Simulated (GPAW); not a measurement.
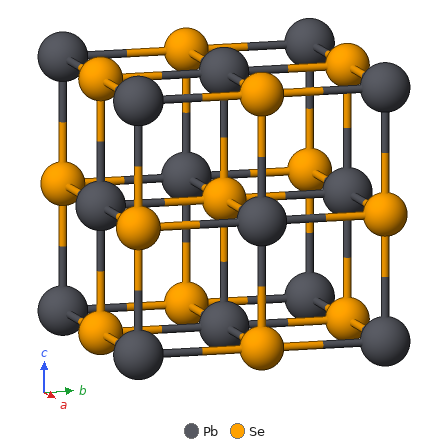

System: PbSe, space group Fm-3m (No. 225). The picture shows the conventional cell.

Structure:
```xyz
2
Lattice="0.0000 3.0606 3.0606 3.0606 0.0000 3.0606 3.0606 3.0606 0.0000" Properties=species:S:1:pos:R:3 pbc="T T T"
Pb    0.0000    0.0000    0.0000
Se    3.0606    3.0606    3.0606
```

Calculation (GPAW 26.7.0): PAW DFT in plane waves, on a grid or in atomic orbitals, no spin polarisation; energies at scaled volumes of the given cell, shape and fractions fixed, counted from the fit's minimum, third-order Birch-Murnaghan fit. Level: revTPSS with D3(BJ).

```tsv
setting	value
k mesh	6×6×6
occupations	Fermi–Dirac
smearing width	0.05 eV
potentials	GPAW PAW data sets (gpaw data 1.2.1)
wave cutoff	600 eV
program settings	basis pw
```

Predict the energy and pressure against volume. The volume takes the values 26.95, 27.52, 28.10, 28.67, 29.24, 29.82, 30.39 Å³/atom.

A third-order Birch–Murnaghan fit gives V0 = 27.54 Å³/atom, B0 = 53.1 GPa and B′ = 3.6. The energy is 2.13 meV/atom at volume 26.95 Å³/atom and 42.03 meV/atom at 30.39 Å³/atom; the lowest computed point is at volume 27.52 Å³/atom (0.05 meV/atom), and no other minimum shows. The pressure falls from 1.20 GPa at volume 26.95 Å³/atom to −4.31 GPa at 30.39 Å³/atom, and changes sign near 27.55 Å³/atom.

```json
{"volume (Å³/atom)": "26.95", "energy (meV/atom)": "2.13", "pressure (GPa)": "1.20"}
{"volume (Å³/atom)": "27.52", "energy (meV/atom)": "0.05", "pressure (GPa)": "0.04"}
{"volume (Å³/atom)": "28.10", "energy (meV/atom)": "1.81", "pressure (GPa)": "-1.02"}
{"volume (Å³/atom)": "28.67", "energy (meV/atom)": "7.23", "pressure (GPa)": "-2.00"}
{"volume (Å³/atom)": "29.24", "energy (meV/atom)": "15.96", "pressure (GPa)": "-2.89"}
{"volume (Å³/atom)": "29.82", "energy (meV/atom)": "27.72", "pressure (GPa)": "-3.67"}
{"volume (Å³/atom)": "30.39", "energy (meV/atom)": "42.03", "pressure (GPa)": "-4.31"}
```

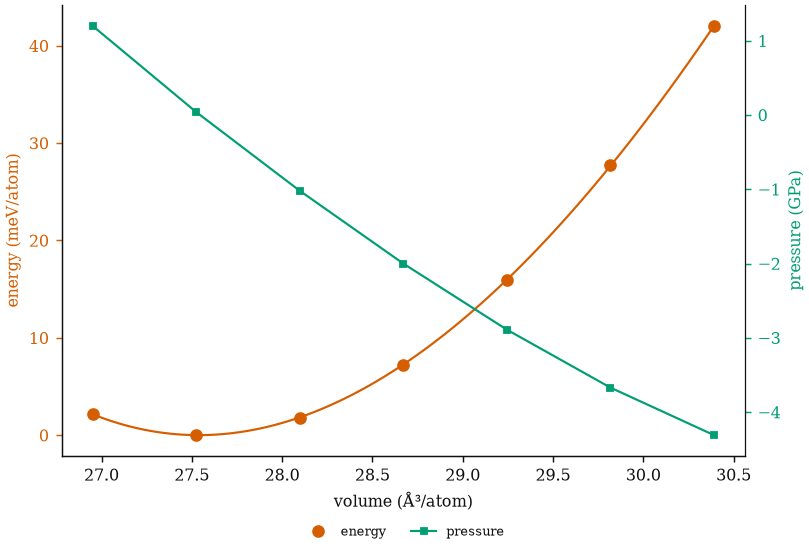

Caveats: the fit and the printed pressures don't fully agree, or the minimum lies near the end of the range; spin-orbit coupling left out, heavy elements.

Timing: the revTPSS+D3(BJ) equation of state behind this (2 atoms in its input) took 4.6 min (wall time) on one thread of Arm Neoverse V2. The host was shared with other jobs, which can slow a run.
